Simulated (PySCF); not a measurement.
## SiHCl2OF: excited-state calculation

The run: excited-state calculation of SiHCl2OF, SMILES O[Si](F)(Cl)Cl. Method and program: TDA (AM05)/6-31G**, RKS (PySCF 2.14.0).

The geometry comes from this level: PBE0-D4/def2-TZVP.

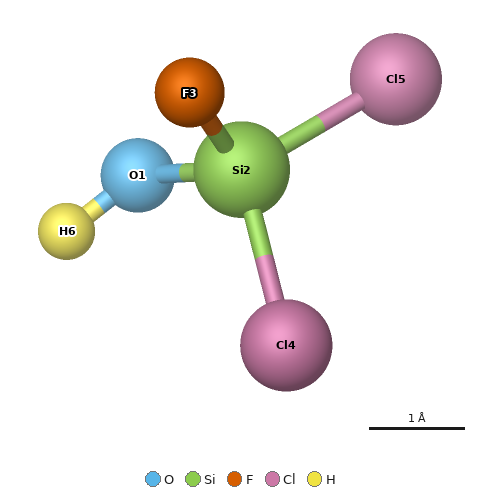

The structure as given in the input (ball-and-stick view, seen at a tilt; atoms are numbered from 1 in the order of the input). Bond lengths as drawn: Cl–Si 2.01 to 2.03 Å, F–Si 1.58 Å, H–O 0.96 Å and O–Si 1.61 Å.

Input (job.py):
```python
# O[Si](F)(Cl)Cl
from pyscf import gto, dft, tdscf

system = gto.M(
    atom='''
O       -0.507700       0.453700       1.122500
Si       0.219500       0.013400      -0.247400
F        1.583200      -0.726700       0.044400
Cl      -0.921300      -1.272900      -1.319600
Cl       0.618000       1.683900      -1.294500
H       -0.949600      -0.215500       1.648500
''',
    charge=0,
    verbose=4,
    basis='6-31g**',
    max_memory=1860,
)

myscf = dft.RKS(system)
myscf.xc = 'gga_x_am05,gga_c_am05'
myscf = myscf.density_fit(auxbasis='cc-pvdz-jkfit')
myscf.kernel()

e_final = myscf.e_tot
print('Final energy', e_final)

td = myscf.TDA()
td.nstates = 10
td.kernel()
td.analyze()
roots = td.e * 27.211386
osc = td.oscillator_strength()
print('state   eV      nm      f')
for i, (w, f) in enumerate(zip(roots, osc), 1):
    print('%3d %9.4f %8.1f %9.5f' % (i, w, 1239.842 / w, f))
```

Command:
```bash
OMP_NUM_THREADS=1 python job.py
```

Log:
```
PySCF version 2.14.0

[INPUT] num. atoms = 6
[INPUT] num. electrons = 66
[INPUT] charge = 0
[INPUT] spin (= nelec alpha-beta = 2S) = 0
[INPUT] symmetry False subgroup None
[INPUT] Mole.unit = angstrom
[INPUT] Symbol           X                Y                Z      unit          X                Y                Z       unit  Magmom
[INPUT]  1 O     -0.507700000000   0.453700000000   1.122500000000 AA   -0.959413953442   0.857368742715   2.121217574824 Bohr   0.0
[INPUT]  2 Si     0.219500000000   0.013400000000  -0.247400000000 AA    0.414794884342   0.025322330069  -0.467518243217 Bohr   0.0
[INPUT]  3 F      1.583200000000  -0.726700000000   0.044400000000 AA    2.991814400411  -1.373263974721   0.083903839931 Bohr   0.0
[INPUT]  4 Cl    -0.921300000000  -1.272900000000  -1.319600000000 AA   -1.741004678562  -2.405432383959  -2.493682593976 Bohr   0.0
[INPUT]  5 Cl     0.618000000000   1.683900000000  -1.294500000000 AA    1.167850744981   3.182109821155  -2.446250468249 Bohr   0.0
[INPUT]  6 H     -0.949600000000  -0.215500000000   1.648500000000 AA   -1.794483927887  -0.407235979844   3.115213516346 Bohr   0.0

nuclear repulsion = 382.547113588661
number of shells = 39
number of NR pGTOs = 214
number of NR cGTOs = 87
basis = 6-31g**
ecp = {}

******** <class 'pyscf.df.df_jk.DFRKS'> ********
method = DFRKS
initial guess = minao
damping factor = 0
level_shift factor = 0
DIIS = <class 'pyscf.scf.diis.CDIIS'>
diis_start_cycle = 1
diis_space = 8
diis_damp = 0
SCF conv_tol = 1e-09
SCF conv_tol_grad = None
SCF max_cycles = 50
direct_scf = False
XC library pyscf.dft.libxc version 7.0.0
    S. Lehtola, C. Steigemann, M. J.T. Oliveira, and M. A.L. Marques.,  SoftwareX 7, 1–5 (2018)
XC functionals = gga_x_am05,gga_c_am05
    R. Armiento and A. E. Mattsson.,  Phys. Rev. B 72, 085108 (2005)
    R. Armiento and A. E. Mattsson.,  Phys. Rev. B 72, 085108 (2005)
radial grids:
    Treutler-Ahlrichs [JCP 102, 346 (1995); DOI:10.1063/1.469408] (M4) radial grids

becke partition: Becke, JCP 88, 2547 (1988); DOI:10.1063/1.454033
pruning grids: <function nwchem_prune>
grids dens level: 3
symmetrized grids: False
atomic radii adjust function: <function treutler_atomic_radii_adjust>
small_rho_cutoff = 0
Set gradient conv threshold to 3.16228e-05
Initial guess from minao.
tot grids = 95096
init E= -1381.48446695373
  HOMO = -0.340983289949111  LUMO = -0.0438034142435888  gap/eV = 8.08668
cycle= 1 E= -1380.74253008893  delta_E= 0.742  |g|= 0.907  |ddm|= 2.62
  HOMO = -0.170559413198386  LUMO = -0.00984905358384269  gap/eV = 4.37315
cycle= 2 E= -1380.27863867772  delta_E= 0.464  |g|= 1.81  |ddm|= 2.14
  HOMO = -0.274114272512313  LUMO = -0.0180854486157807  gap/eV = 6.96690
cycle= 3 E= -1380.89091580315  delta_E= -0.612  |g|= 0.165  |ddm|= 1.56
  HOMO = -0.296678111509351  LUMO = -0.0208751168833881  gap/eV = 7.50498
cycle= 4 E= -1380.89752449873  delta_E= -0.00661  |g|= 0.0722  |ddm|= 0.272
  HOMO = -0.296288336965707  LUMO = -0.0228336421416824  gap/eV = 7.44108
cycle= 5 E= -1380.89853712876  delta_E= -0.00101  |g|= 0.0275  |ddm|= 0.0796
  HOMO = -0.29394267954233  LUMO = -0.020972308080367  gap/eV = 7.42790
cycle= 6 E= -1380.89867946476  delta_E= -0.000142  |g|= 0.00728  |ddm|= 0.0272
  HOMO = -0.294058063445823  LUMO = -0.0207678381184855  gap/eV = 7.43661
cycle= 7 E= -1380.89869013222  delta_E= -1.07e-05  |g|= 0.0018  |ddm|= 0.00795
  HOMO = -0.294095637940713  LUMO = -0.0209210032690992  gap/eV = 7.43346
cycle= 8 E= -1380.89869094172  delta_E= -8.09e-07  |g|= 0.000278  |ddm|= 0.00228
  HOMO = -0.294088716299557  LUMO = -0.020910009925001  gap/eV = 7.43357
cycle= 9 E= -1380.89869096002  delta_E= -1.83e-08  |g|= 5.86e-05  |ddm|= 0.000312
  HOMO = -0.294087604486103  LUMO = -0.0209087535349646  gap/eV = 7.43358
cycle= 10 E= -1380.89869096075  delta_E= -7.29e-10  |g|= 3.05e-05  |ddm|= 0.000119
  HOMO = -0.294089750534818  LUMO = -0.0209091563697705  gap/eV = 7.43362
```

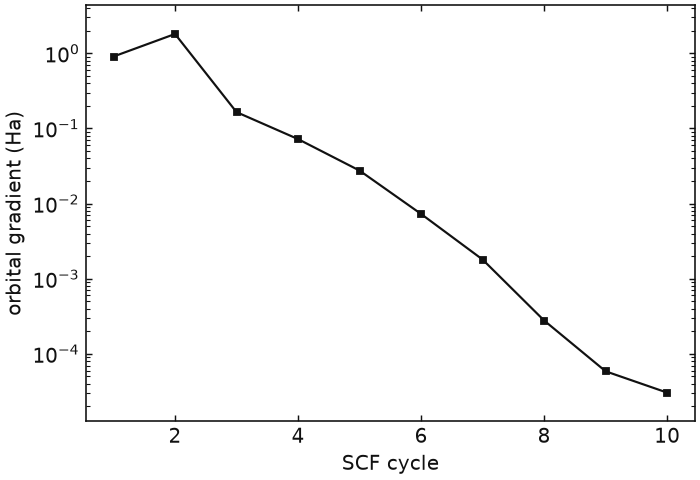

Convergence of the self-consistent field: orbital gradient against the SCF cycle. The residual comes down, with one marked jump up, by a factor of about 2, at step 2.

```
Extra cycle  E= -1380.89869096045  delta_E= 2.99e-10  |g|= 4.28e-05  |ddm|= 0.000106
converged SCF energy = -1380.89869096045
Final energy -1380.8986909604482

******** <class 'pyscf.tdscf.rks.TDA'> for <class 'pyscf.df.df_jk.DFRKS'> ********
nstates = 10 singlet
deg_eia_thresh = 1.000e-03
wfnsym = None
conv_tol = 1e-05
eigh lindep = 1e-12
eigh level_shift = 0
eigh max_cycle = 100

Excitation energies (eV)
[7.63541755 7.74926806 7.81247943 8.44853799 8.65130073 8.75312634
 8.84788943 9.00105333 9.14598894 9.2745752 ]

** Singlet excitation energies and oscillator strengths **
      33 -> 34       -0.70009
      32 -> 34        0.69869
      31 -> 34       -0.70159
      30 -> 34       -0.68982
      29 -> 34       -0.58561
      31 -> 35        0.19293
      32 -> 35        0.21684
      33 -> 35       -0.25615
      28 -> 34        0.15161
      29 -> 34       -0.13588
      31 -> 35       -0.10532
      32 -> 35        0.38545
      33 -> 35        0.53017
      28 -> 34       -0.29202
      29 -> 34        0.16947
      31 -> 35       -0.35294
      32 -> 35        0.43522
      33 -> 35       -0.24348
      28 -> 34        0.13695
      29 -> 34        0.29816
      31 -> 35        0.50232
      32 -> 35        0.31811
      27 -> 34       -0.11011
      28 -> 34        0.52143
      31 -> 35       -0.20621
      32 -> 36       -0.29851
      33 -> 35       -0.16532
      33 -> 36       -0.17038
      27 -> 34        0.11857
      31 -> 36       -0.16310
      32 -> 36        0.16392
      33 -> 36       -0.64605

** Transition electric dipole moments (AU) **
state          X           Y           Z        Dip. S.      Osc.
  1         0.1062      0.1668     -0.1156      0.0525      0.0098
  2        -0.0103     -0.1284     -0.1505      0.0392      0.0074
  3        -0.0298      0.0593      0.1196      0.0187      0.0036
  4        -0.0030     -0.0261     -0.3677      0.1359      0.0281
  5        -0.2437      0.1108      0.0070      0.0717      0.0152
  6        -0.1388     -0.0315     -0.0251      0.0209      0.0045
  7         0.1173     -0.0537      0.0153      0.0169      0.0037
  8         0.3521     -0.0934      0.1583      0.1578      0.0348
  9         0.1742      0.4719      0.0718      0.2582      0.0579
 10        -0.0612     -0.0915     -0.0367      0.0135      0.0031

** Transition velocity dipole moments (imaginary part, AU) **
state          X           Y           Z        Dip. S.      Osc.
  1         0.0178      0.0328     -0.0257      0.0020      0.0049
  2        -0.0048     -0.0257     -0.0372      0.0021      0.0048
  3        -0.0001      0.0161      0.0280      0.0010      0.0024
  4         0.0020     -0.0123     -0.0983      0.0098      0.0211
  5        -0.0653      0.0271      0.0077      0.0051      0.0106
  6        -0.0340      0.0070     -0.0043      0.0012      0.0025
  7         0.0307     -0.0347      0.0062      0.0022      0.0045
  8         0.1307     -0.0178      0.0581      0.0208      0.0419
  9         0.0460      0.1318      0.0426      0.0213      0.0423
 10        -0.0067     -0.0233     -0.0138      0.0008      0.0015

** Transition magnetic dipole moments (imaginary part, AU) **
state          X           Y           Z
  1        -0.1435      0.2332      0.0259
  2         0.0391      0.2887     -0.2047
  3        -0.2441     -0.2269     -0.1894
  4        -0.0516     -0.0015     -0.0146
  5         0.0828     -0.0505      0.0430
  6        -0.0330      0.0700      0.1161
  7         0.1035     -0.2414      0.0616
  8         0.0008     -0.3997      0.0230
  9         0.2259     -0.0155      0.0453
 10        -0.2077     -0.0636     -0.1412
state   eV      nm      f
  1    7.6354    162.4   0.00981
  2    7.7493    160.0   0.00745
  3    7.8125    158.7   0.00358
  4    8.4485    146.8   0.02812
  5    8.6513    143.3   0.01520
  6    8.7531    141.6   0.00448
  7    8.8479    140.1   0.00366
  8    9.0011    137.7   0.03479
  9    9.1460    135.6   0.05786
 10    9.2746    133.7   0.00306
```

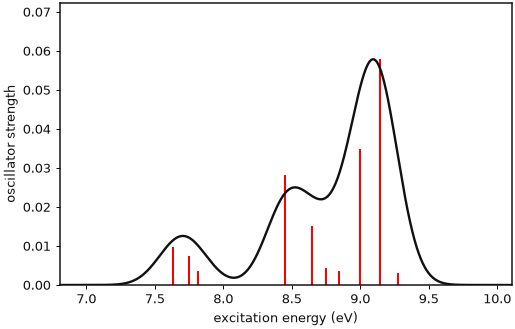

Computed excitations as sticks (degenerate states added up, dark ones marked on the axis), with a Gaussian envelope of 0.35 eV full width at half maximum, scaled to the tallest. Of the 10 states the lowest lies at 7.64 eV (f = 0.010); the strongest line is at 9.15 eV, or 136 nm (f = 0.058).

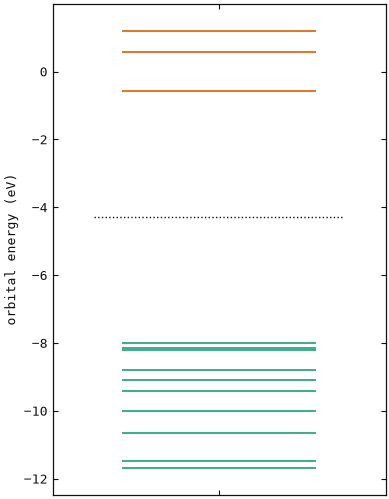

Orbital energies near the frontier; the dotted line parts filled from empty levels, and levels within 0.02 eV of each other stand side by side. Highest filled −8.00 eV, lowest empty −0.57 eV, 7.43 eV apart.

Results in brief:

```json
{"quantity": "outcome", "value": "converged"}
{"quantity": "total energy", "value": "−1380.898691 hartree"}
{"quantity": "basis functions", "value": "87"}
{"quantity": "HOMO", "value": "−8.00 eV"}
{"quantity": "LUMO", "value": "−0.57 eV"}
{"quantity": "dipole moment", "value": "2.06 D"}
{"quantity": "lowest excitation", "value": "7.64 eV"}
{"quantity": "hardware", "value": "1 thread of Intel Xeon @ 2.50GHz (Skylake/Cascade Lake), 189 GiB of memory available, shared host"}
{"quantity": "wall time", "value": "90 s"}
{"quantity": "peak memory", "value": "0.49 GiB"}
```
